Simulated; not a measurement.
# Vibrational modes of BP

BP (space group P6₃mc, No. 186). The arrows show how the atoms move in two of the vibrations at the zone centre; half a period later all arrows turn round. Modes computed with LDA by linear response (a plane-wave cutoff of 420 eV and 12 × 12 × 6 k-points), at the computed lattice constants.

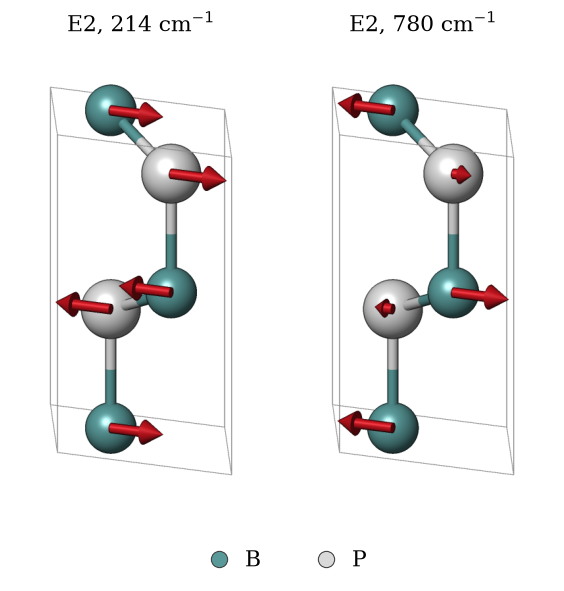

The E2 mode at 214 cm⁻¹ is twofold, so the motion can also point elsewhere; in it P has 76 % of the kinetic energy. It absorbs no infrared light. The E2 mode at 780 cm⁻¹ is twofold, so the motion can also point elsewhere; in it B has 76 % of the kinetic energy. It absorbs no infrared light.

This is not the usual form of BP, which has the space group F4̄3m.

Measured cost: 61 s on 2 threads of Intel Xeon Platinum 8259CL at 2.50GHz (Skylake/Cascade Lake), shared host (DFPT phonons, LDA, BP, 4 atoms, k-mesh 12×12×6, cutoff 420 eV).
